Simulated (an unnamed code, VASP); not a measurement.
**AlAs in two plane-wave programs**

Wanted: the spread between two codes on one cell, functional and k mesh. The cell is a member of a volume series, scaled by 1.015 from a relaxed one, so a pressure remains.

Program: the unnamed code. Level of theory: plane waves, with VASP 6.6.1 beside it; single point at PBEsol, single point at PBEsol with D3(BJ) and single point at PBE with D3(BJ). Results are calculated unless marked as measured.

**1. Set-up**

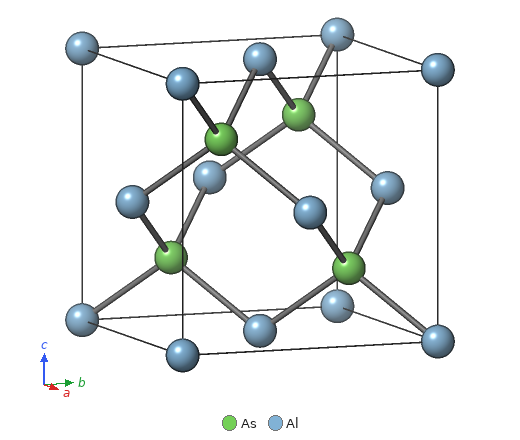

The cell as given, slightly off an axis (arsenic green, aluminium light blue). This picture shows the conventional cell, with its axes. Bonds to atoms that aren't drawn are left out. Some periodic images of atoms are drawn too.

As a file:

```cif
data_structure
_symmetry_space_group_name_H-M 'F-43m'
_symmetry_Int_Tables_number 216
_cell_length_a 5.7103
_cell_length_b 5.7103
_cell_length_c 5.7103
_cell_angle_alpha 90.000
_cell_angle_beta 90.000
_cell_angle_gamma 90.000
_cell_volume 186.20
loop_
_atom_site_label
_atom_site_type_symbol
_atom_site_symmetry_multiplicity
_atom_site_Wyckoff_symbol
_atom_site_fract_x
_atom_site_fract_y
_atom_site_fract_z
_atom_site_occupancy
As1 As 4 c 0.25000 0.25000 0.25000 1
Al1 Al 4 a 0.00000 0.00000 0.00000 1
```

**2. The unnamed code: single point, PBEsol**

The unnamed code runs on its default PAW (the set named soft_2) files.

A single point gives forces, pressure and levels at one fixed geometry, so differences don't come from the geometry; what else differs is listed under the comparison.

The input, input.yaml:

```yaml
crystal:
  lattice:
    - [0.0, 2.8551607, 2.8551607]
    - [2.8551607, 0.0, 2.8551607]
    - [2.8551607, 2.8551607, 0.0]
  atoms:
    - { symbol: As, position: [0.75, 0.75, 0.75] }
    - { symbol: Al, position: [0.0, 0.0, 0.0] }
hamiltonian:
  xc: pbesol
  pseudopotentials: { kind: paw }
kpoints:
  mp_grid: { grid: [6, 6, 6] }
scf:
  occupations: { method: gaussian, width: 0.03 }
  n_extra_bands: 4
output:
  forces: true
  stress: true
  eigenvalues: true
```

Command:

```console
$ dft run input.yaml --threads 2 --pin off --max-ram 4608MiB --backend cpu --events-out ev --progress --plain --runs-dir out
```

Numbers of over 12 decimals in the logs are rounded to 6 here.

Log:

```text
scf.n_extra_bands = 4 over 9 filled bands (N_el = 18.0): the run solves 13 bands
Engine: dft, aarch64-unknown-linux-gnu
Pseudopotentials: kind: paw
Pseudopotential: As, paw, valence charge 15, recommended cutoff 420 eV (normal), As.paw
Pseudopotential: Al, paw, valence charge 3, recommended cutoff 420 eV (normal), Al.paw
Functional definition: PBEsol
  exchange = pbesol_x
  correlation = pbesol_c
Crystal: 2 atoms, lattice volume = 46.550 Å³
Basis set: ecut = 420 eV, 941 PW (Γ), exchange–correlation on 54×54×54 points (8 copies of the dense FFT grid, shifted against one another)
Bands: 13, of which v1, the nominal top of the filled ones, is band 9 counted from 1 (8 counted from 0)
Symmetry: 24 space group operations
Space group: F-43m (ITA 216), of the structure as read, at distance tolerance 3.6e-5 Å
k-points: 16 of 216 (time reversal used)
Non-local potential: As, projectors of the file, l = 0: 2, l = 1: 2, l = 2: 3, l = 3: 1
Non-local potential: Al, projectors of the file, l = 0: 2, l = 1: 2, l = 2: 1
PAW form: soft (Blöchl's): semilocal exchange-correlation on the pseudo side does not see the compensation charge
PAW frozen core: As, regenerated for the run's functional, and the local potential with it (the file was generated under x = pbe(κ = 0.804, μ = 0.219515), c = pbe(β = 0.066725))
PAW frozen core: Al, regenerated for the run's functional, and the local potential with it (the file was generated under x = pbe(κ = 0.804, μ = 0.219515), c = pbe(β = 0.066725))
PAW one-centre angular grid: As, 590 points (default); XC on 64 Gauss nodes
PAW one-centre angular grid: Al, 110 points (default); XC on 64 Gauss nodes
Initial density: superposition of atomic densities (neutral atoms: chi_scale 0, normalization atom), corrected by the library's trained network
Initial wavefunctions: pseudopotential atomic-orbital guess
Functional: x = pbesol(κ = 0.804, μ = 0.123457), c = pbesol(β = 0.046)
SCF iter   1: F=—  HF=-5338.429124 eV  |F-HF|=—  |Δ(HF+E_count)|=         —  Δρ=2.56e-3  dr2=5.42e-3  ethr=1.77e-3  ⟨swp⟩=5.9  Hψ=1274  notcnv=0
preconditioner: auto → none  [insulator: Δε(μ)=1.334 eV  Ē_g=9.717 eV  σ=0.030 eV  W_gap=1.00  n_scr=14 (ndim 8)  ℏωp=15.4 eV  f_vac=0.007  D(μ)=0.00/eV (n_scr^D=0)  ε∞_Penn≈3.5]
SCF iter   2: F=—  HF=-5338.427531 eV  |F-HF|=—  |Δ(HF+E_count)|=   1.59e-3  Δρ=1.04e-3  dr2=5.39e-4  ethr=3.01e-5  ⟨swp⟩=2.5  Hψ=456  notcnv=0
SCF iter   3: F=—  HF=-5338.427530 eV  |F-HF|=—  |Δ(HF+E_count)|=   1.25e-6  Δρ=3.14e-4  dr2=4.62e-5  ethr=2.99e-6  ⟨swp⟩=1.9  Hψ=268  notcnv=0
SCF iter   4: F=—  HF=-5338.427509 eV  |F-HF|=—  |Δ(HF+E_count)|=   2.11e-5  Δρ=7.84e-5  dr2=1.61e-6  ethr=2.57e-7  ⟨swp⟩=2.4  Hψ=303  notcnv=0
SCF iter   5: F=—  HF=-5338.427510 eV  |F-HF|=—  |Δ(HF+E_count)|=   8.16e-7  Δρ=1.05e-5  dr2=3.36e-8  ethr=8.92e-9  ⟨swp⟩=2.1  Hψ=344  notcnv=0
SCF iter   6: F=-5338.427510 eV  HF=-5338.427510 eV  |F-HF|=1.34e-8  |Δ(HF+E_count)|=   1.05e-7  Δρ=3.73e-6  dr2=4.60e-9  ethr=1.87e-10  ⟨swp⟩=4.1  Hψ=622  notcnv=0
SCF 1 converged in 6 iterations: F = -5338.427510 eV  dr2 = 4.60e-9
  greatest PAW one-centre occupation: 0.999 electrons in one spin orbital (limit 2), on the As atom at site 0 (counted from 0), in its partial waves of l = 2
SCF converged after 6 iterations
Free energy (F): -5338.427510 eV
Harris-Foulkes:  -5338.427510 eV  (|F-HF|=1.34e-8)
Internal energy: -5338.427510 eV  (E = F + TS)
E sigma→0 (E₀):  -5338.427510 eV
Fermi energy:    6.681351 eV
--- Per-component energies (eV) ---
  E_band       = -272.930743
  E_kinetic    = 126.038728
  E_local      = -2136.317098  (includes V_loc(G=0)·N_el)
  E_nonlocal   = -657.715523
  E_hartree    = 1138.211272
  E_xc         = -117.674475
  E_vxc        = -107.942932  (∫ρ·V_xc dr)
  E_paw        = -2248.249657  (= ΣΔE_a)
  E_vpaw       = 226.580180  (= ΣTr[D̂ρ^β])
  E_aug_tail   = 0.000007  (compensation charges beyond the density's cutoff)
  E_ewald      = -1443.706332
  E_core_change = 0.985568  (= ΣΔE_core)
  E_smearing   = -0.000000  (= −TS)
  E_closure    = -0.000000  (closes the sum)
  Σ components = -5338.427510   (vs F -5338.427510, Δ=0.00e0)
--- Forces (eV/Å), atoms counted from 1 ---
  atom   1  As     0.00000000    -0.00000000    -0.00000000
  atom   2  Al    -0.00000000     0.00000000     0.00000000
  max |Σ_I F_I| component: 1.56e-16 eV/Å
--- Stress (GPa, compression-positive) ---
       -1.292180      -0.000000      -0.000000
       -0.000000      -1.292180       0.000000
       -0.000000       0.000000      -1.292180
  P = ⅓ Tr σ = -1.2922 GPa (-12.922 kbar)
--- Band table (eV; the first three rows and the last of 16) ---
  k-point 0: bands = [... 5 lower, -5.7470, 5.9965, 5.9965, 5.9965, 7.7555, 10.2212, 10.2212, 10.2212]
  k-point 1: bands = [... 5 lower, -5.4876, 3.8952, 5.7402, 5.7402, 8.6217, 10.6471, 10.6471, 11.0199]
  k-point 2: bands = [... 5 lower, -4.8346, 1.5603, 5.3493, 5.3493, 8.2010, 10.7891, 10.7891, 13.2533]
  k-point 15: bands = [... 5 lower, -3.8392, 0.8830, 3.1239, 3.3648, 9.0770, 10.0080, 12.9465, 13.6557]
```

It took 1.2 s on 2 threads of Arm Neoverse N1, shared host; peak memory 0.26 GiB.

The column dr2 measures how far the density is from self-consistency, as an energy; F and HF (Harris–Foulkes) agree once it is small.

The run ends at a pressure of -1.29 GPa.

**3. VASP: single point, PBEsol**

The same cell, functional, mesh and smearing now go to VASP, with its own data sets and cutoff.

Lines of VASP's logs that name or quote its potential files are left out.

The input asks for a relaxation, which ended at its first step since no free force or stress exceeded the threshold; so it serves as a single point.

The input, INCAR:

```
SYSTEM = AlAs
PREC = Accurate
ENCUT = 450
EDIFF = 1E-06
NELM = 100
ISMEAR = 0
SIGMA = 0.03
LREAL = .FALSE.
ALGO = Normal
GGA = PS
NBANDS = 10
LORBIT = 11
LWAVE = .FALSE.
LCHARG = .FALSE.
KPAR = 8
IBRION = 2
NSW = 30
ISIF = 4
EDIFFG = -0.01
```

The input, POSCAR:

```
AlAs
1.0
    0.0000000000      2.8551607035      2.8551607035
    2.8551607035      0.0000000000      2.8551607035
    2.8551607035      2.8551607035      0.0000000000
As Al
1 1
Direct
    0.7500000000      0.7500000000      0.7500000000
    0.0000000000      0.0000000000      0.0000000000
```

The input, KPOINTS:

```
Automatic mesh
0
Gamma
6 6 6
0 0 0
```

Potentials, in the order of the species: As and Al (PBE family, release 64).

Command:

```console
$ mpirun -np 8 vasp_std
```

Log:

```text
[banner, memory and clock lines left out]
running    8 mpi-ranks, on    1 nodes
 distrk:  each k-point on    1 cores,    8 groups
 distr:  one band on    1 cores,    1 groups

 POSCAR found type information on POSCAR AsAl
 POSCAR found :  2 types and       2 ions
|                                                                             |
|           W    W    AA    RRRRR   N    N  II  N    N   GGGG   !!!           |
|           W    W   A  A   R    R  NN   N  II  NN   N  G    G  !!!           |
|           W    W  A    A  R    R  N N  N  II  N N  N  G       !!!           |
|           W WW W  AAAAAA  RRRRR   N  N N  II  N  N N  G  GGG   !            |
|           WW  WW  A    A  R   R   N   NN  II  N   NN  G    G                |
|           W    W  A    A  R    R  N    N  II  N    N   GGGG   !!!           |
|                                                                             |
|     For optimal performance we recommend to set                             |
|       NCORE = 2 up to number-of-cores-per-socket                            |
|     NCORE specifies how many cores store one orbital (NPAR=cpu/NCORE).      |
|     This setting can greatly improve the performance of VASP for DFT.       |
|     The default, NCORE=1 might be grossly inefficient on modern             |
|     multi-core architectures or massively parallel machines. Do your        |
|     Unfortunately you need to use the default for GW and RPA                |
|     calculations (for HF NCORE is supported but not extensively tested      |
|     yet).                                                                   |
|                                                                             |

|                                                                             |
|               ----> ADVICE to this user running VASP <----                  |
|                                                                             |
|     You enforced a specific xc type in the INCAR file but a different       |
|     [... a line on the potential file left out ...]
|     I HOPE YOU KNOW WHAT YOU ARE DOING!                                     |
|                                                                             |

 LDA part: xc-table for (Slater+PW92), standard interpolation
 POSCAR, INCAR and KPOINTS ok, starting setup
 FFT: planning ... GRIDC
 FFT: planning ... GRID_SOFT
 FFT: planning ... GRID
 WAVECAR not read
 entering main loop
       N       E                     dE             d eps       ncg     rms          rms(c)
DAV:   1     0.106280507199E+02    0.10628E+02   -0.26731E+03   328   0.517E+02
DAV:   2    -0.951639358147E+01   -0.20144E+02   -0.18935E+02   434   0.848E+01
DAV:   3    -0.103118263523E+02   -0.79543E+00   -0.79253E+00   416   0.170E+01
DAV:   4    -0.103161390301E+02   -0.43127E-02   -0.43123E-02   374   0.145E+00
DAV:   5    -0.103162047204E+02   -0.65690E-04   -0.65690E-04   374   0.173E-01    0.320E+00
DAV:   6    -0.100971567719E+02    0.21905E+00   -0.37363E-01   338   0.234E+00    0.182E+00
DAV:   7    -0.100520840215E+02    0.45073E-01   -0.17903E-01   364   0.173E+00    0.647E-01
DAV:   8    -0.100502982532E+02    0.17858E-02   -0.11802E-02   346   0.533E-01    0.975E-02
DAV:   9    -0.100503042104E+02   -0.59572E-05   -0.58220E-04   354   0.135E-01    0.486E-02
DAV:  10    -0.100503586245E+02   -0.54414E-04   -0.69987E-05   380   0.490E-02    0.630E-03
DAV:  11    -0.100503603477E+02   -0.17232E-05   -0.52168E-06   392   0.116E-02    0.531E-03
DAV:  12    -0.100503603432E+02    0.44792E-08   -0.16879E-06   242   0.593E-03
   1 F= -.10050360E+02 E0= -.10050360E+02  d E =-.100504E+02
 curvature:   0.00 expect dE= 0.000E+00 dE for cont linesearch  0.000E+00
 trial: gam= 0.00000 g(F)=  0.203E-47 g(S)=  0.634E-33 ort = 0.000E+00 (trialstep = 0.100E+01)
 search vector abs. value=  0.100E-09
 reached required accuracy - stopping structural energy minimisation
```

Parts of OUTCAR (step 3):

```text
ion  position               nearest neighbor table
   1  0.750  0.750  0.750-   2 2.47   2 2.47   2 2.47   2 2.47
   2  0.000  0.000  0.000-   1 2.47   1 2.47   1 2.47   1 2.47

  LATTYP: Found a face centered cubic cell.
 ALAT       =     5.7103214070

 Subroutine GETGRP returns: Found 24 space group operations
 (whereof 24 operations were pure point group operations)

The static configuration has the point symmetry T_d .

 Found     16 irreducible k-points:

   k-points           NKPTS =     16   k-points in BZ     NKDIM =     16   number of bands    NBANDS=     10

   dimension x,y,z NGX =    28 NGY =   28 NGZ =   28
   dimension x,y,z NGXF=    56 NGYF=   56 NGZF=   56

   ENCUT  =  450.0 eV  33.07 Ry    5.75 a.u.   6.98  6.98  6.98*2*pi/ulx,y,z

   NELECT =       8.0000    total number of electrons

 k-points in reciprocal lattice and weights: Automatic mesh
   0.00000000  0.00000000  0.00000000       0.005
   0.16666667  0.00000000  0.00000000       0.037
   0.33333333  0.00000000  0.00000000       0.037
   0.50000000  0.00000000  0.00000000       0.019
   0.16666667  0.16666667  0.00000000       0.028
   0.33333333  0.16666667  0.00000000       0.111
   0.50000000  0.16666667  0.00000000       0.111
  -0.33333333  0.16666667  0.00000000       0.111
  -0.16666667  0.16666667  0.00000000       0.056
[...]
-0.33333333  0.33333333  0.16666667       0.111
  -0.33333333  0.50000000  0.16666667       0.056

 average (electrostatic) potential at core
       1 -49.6322       2 -76.2059

 E-fermi :   3.7486

 k-point     1 :       0.0000    0.0000    0.0000
  band No.  band energies     occupation
      1      -8.1540      2.00000
      2       3.5892      2.00000
      3       3.5892      2.00000
      4       3.5892      2.00000
      5       5.3641      0.00000
      6       7.8024      0.00000
      7       7.8024      0.00000
      8       7.8024      0.00000
      9      12.1539      0.00000
    ...

 k-point     2 :       0.1667    0.0000    0.0000
  band No.  band energies     occupation
      1      -7.8939      2.00000
      2       1.4859      2.00000
      3       3.3316      2.00000
      4       3.3316      2.00000
      5       6.2191      0.00000
      6       8.2293      0.00000
      7       8.2293      0.00000
      8       8.6118      0.00000
      9      11.7292      0.00000
    ...

 k-point     3 :       0.3333    0.0000    0.0000
  band No.  band energies     occupation
      1      -7.2383      2.00000
      2      -0.8554      2.00000
      3       2.9392      2.00000
      4       2.9392      2.00000
      5       5.7933      0.00000
      6       8.3709      0.00000
      7       8.3709      0.00000
      8      10.8468      0.00000
      9      12.5103      0.00000
    ...

  Total       -0.3053385     -0.3053385     -0.3053385      0.0000000      0.0000000     -0.0000000
  in kB      -10.5092200    -10.5092200    -10.5092200      0.0000000      0.0000000     -0.0000000
  external PRESSURE =     -10.5092200 kB  Pullay stress =       0.0000000 kB

  energy-cutoff  :      450.00
  volume of cell :       46.55
      direct lattice vectors                 reciprocal lattice vectors
     0.000000000  2.855160704  2.855160704    -0.175121491  0.175121491  0.175121491
     2.855160704  0.000000000  2.855160704     0.175121491 -0.175121491  0.175121491
     2.855160704  2.855160704  0.000000000     0.175121491  0.175121491 -0.175121491

 POSITION                                       TOTAL-FORCE (eV/Angst)
 -----------------------------------------------------------------------------------
      4.28274      4.28274      4.28274         0.000000      0.000000      0.000000
      0.00000      0.00000      0.00000        -0.000000     -0.000000     -0.000000
 -----------------------------------------------------------------------------------
    total drift:                               -0.000000     -0.000000     -0.000000

  FREE ENERGIE OF THE ION-ELECTRON SYSTEM (eV)
  ---------------------------------------------------
  free  energy   TOTEN  =       -10.0503603432 eV

  energy  without entropy=      -10.0503603432  energy(sigma->0) =      -10.05036034

 reached required accuracy - stopping structural energy minimisation

 total charge
# of ion       s       p       d       tot
------------------------------------------
    1        1.196   1.665   0.023   2.885
    2        0.401   0.359   0.000   0.760
--------------------------------------------------
tot          1.597   2.024   0.023   3.644

[... 3 further parts left out ...]
```

**4. Side by side**

Known differences besides the PAW data sets themselves: the data sets hold 18 valence electrons in the unnamed code (default PAW (the set named soft_2) files) and 8 in VASP; the cutoff is 420 eV in the unnamed code and 450 eV in VASP; the unnamed code makes its cores anew for this functional, VASP keeps those of its PBE data sets; VASP leaves aspherical gradient terms in its spheres out (LASPH is not set), the unnamed code keeps them. Total energies have different zeros and are not compared.

The two programs side by side:

```csv
quantity,unnamed code,VASP,difference
pressure (GPa),-1.29,-1.05,-0.24
gap on the k mesh (eV),1.370,1.358,+0.011
```

**5. Further runs**

An all-electron run, which needs no data sets, serves as referee.

```
                              run  difference in gap on the k mesh (eV)
                         as above                                 0.011
The unnamed code's all-electron LAPW method                                 0.011
```

The further unnamed-code run took 7.5 s on 2 threads of Arm Neoverse N1, shared host.

**6. VASP: single point, PBEsol with D3(BJ)**

A single point gives forces, pressure and levels at one fixed geometry, so differences don't come from the geometry; what else differs is listed under the comparison. The cell compared in this pair holds 45.32 Å³, against 46.55 Å³ for the pair before.

The input asks for a relaxation, which ended at its first step since no free force or stress exceeded the threshold; so it serves as a single point.

Edit INCAR of step 3 so:

```diff
@@ -10,2 +10,3 @@
 GGA = PS
+IVDW = 12
 NBANDS = 10
```

The input, POSCAR:

```
AlAs
1.0
    0.0000000000      2.8297569574      2.8297569574
    2.8297569574      0.0000000000      2.8297569574
    2.8297569574      2.8297569574      0.0000000000
As Al
1 1
Direct
    0.7500000000      0.7500000000      0.7500000000
    0.0000000000      0.0000000000      0.0000000000
```

KPOINTS is that of step 3.

Command:

```console
$ mpirun -np 8 vasp_std
```

Log:

```text
[banner, memory and clock lines left out]
running    8 mpi-ranks, on    1 nodes
[...]
[... a notice as in an earlier step ...]

 [... a notice as in an earlier step ...]

 LDA part: xc-table for (Slater+PW92), standard interpolation
 POSCAR, INCAR and KPOINTS ok, starting setup
[...]
entering main loop
       N       E                     dE             d eps       ncg     rms          rms(c)
DAV:   1     0.111240969939E+02    0.11124E+02   -0.27239E+03   320   0.523E+02
DAV:   2    -0.941996780114E+01   -0.20544E+02   -0.19812E+02   414   0.835E+01
DAV:   3    -0.103174930574E+02   -0.89753E+00   -0.89479E+00   390   0.179E+01
DAV:   4    -0.103238373262E+02   -0.63443E-02   -0.63440E-02   390   0.177E+00
[...]
DAV:  10    -0.100510387438E+02   -0.48644E-04   -0.61803E-05   388   0.464E-02    0.650E-03
DAV:  11    -0.100510402516E+02   -0.15078E-05   -0.48429E-06   368   0.112E-02    0.515E-03
DAV:  12    -0.100510401410E+02    0.11058E-06   -0.15827E-06   222   0.569E-03
   1 F= -.10626267E+02 E0= -.10626267E+02  d E =-.106263E+02
[...]
reached required accuracy - stopping structural energy minimisation
```

Hardware: 8 MPI ranks of Intel Xeon 6975P-C (Granite Rapids), shared host.

From OUTCAR (step 6):

```text
 Edisp (eV)   -0.57523

  Total      -0.31585    -0.31585    -0.31585     0.00000     0.00000    -0.00000
  in kB     -11.16637   -11.16637   -11.16637     0.00000     0.00000    -0.00000
  external pressure =      -11.17 kB  Pullay stress =        0.00 kB

 POSITION                                       TOTAL-FORCE (eV/Angst)
 -----------------------------------------------------------------------------------
      4.24464      4.24464      4.24464        -0.000000     -0.000000     -0.000000
      0.00000      0.00000      0.00000         0.000000      0.000000      0.000000
 -----------------------------------------------------------------------------------
    total drift:                               -0.000000     -0.000000     -0.000000

  FREE ENERGIE OF THE ION-ELECTRON SYSTEM (eV)
  ---------------------------------------------------
  free  energy   TOTEN  =       -10.6262668071 eV

  energy  without entropy=      -10.6262668071  energy(sigma->0) =      -10.62626681

[... 2 parts as in an earlier step ...]

[... 2 further parts left out ...]
[key lines of the parts left out:]
E-fermi :   3.9737
```

(Part 1 of 2 ends here.)

[Lines on the potential files, build, host, timing and source positions are cut from VASP's logs without a mark.]

[Logs are printed without paths, hosts, clocks, repeated set-up lines and the standing remarks that a program may print on its own settings, such as how far it seeks lower states.]

[Hosts, paths, dates, database ids (printed as entryN), source tags and the programs' standing remarks are cut or masked in the printed files.]
